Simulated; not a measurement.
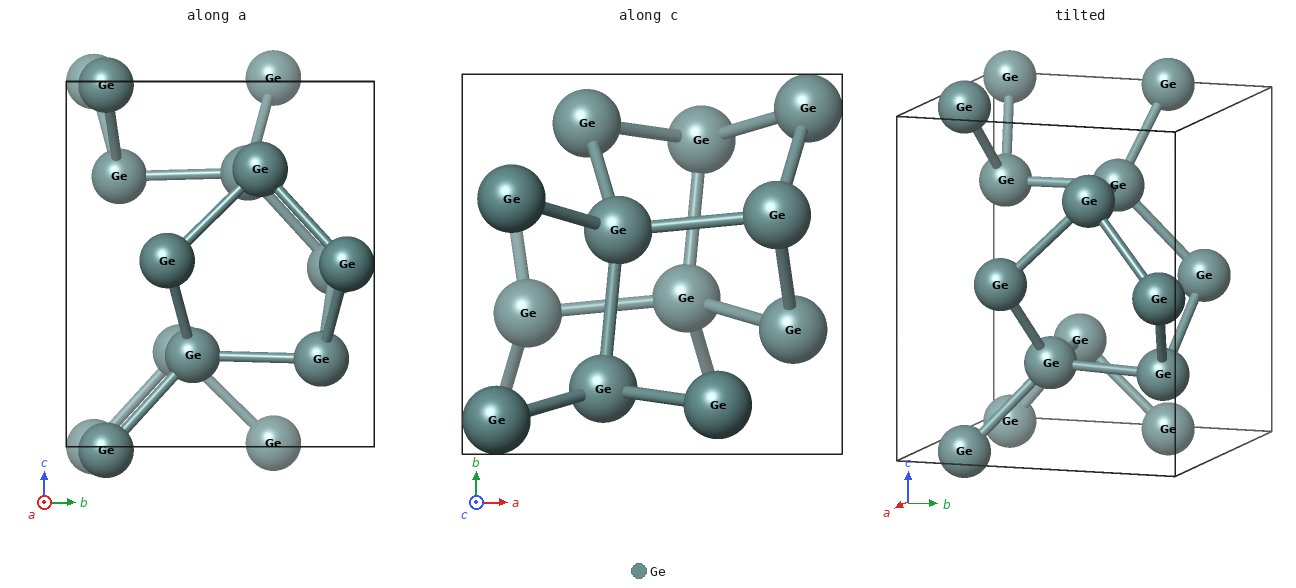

The crystal in a ball-and-stick representation, seen along the a axis, along the c axis and slightly off an axis. The outline marks the conventional unit cell.

Cell dimensions are a = 5.90 Å, b = 5.90 Å, c = 7.00 Å, α = 90.00°, β = 90.00°, γ = 90.00°.

Bonds shown: Ge–Ge up to 2.77 Å (cut-off distances).

> What is the cell content?

12 (germanium), counting shared atoms by their share.

> Which of the 230 space groups is it?

P4_32_12 (No. 96), with Ge on 4a and Ge on 8b.

> Describe the environment of the Ge atoms.

Four Ge at about 2.5 Å.

> What is the topology of the bonding, in broad terms?

The bonds build a three-dimensional framework.

Starting structure: a structure as deposited in the Crystallography Open Database. Earlier steps of the study may have refined or changed the cell and positions. It went into a calculation with the program.
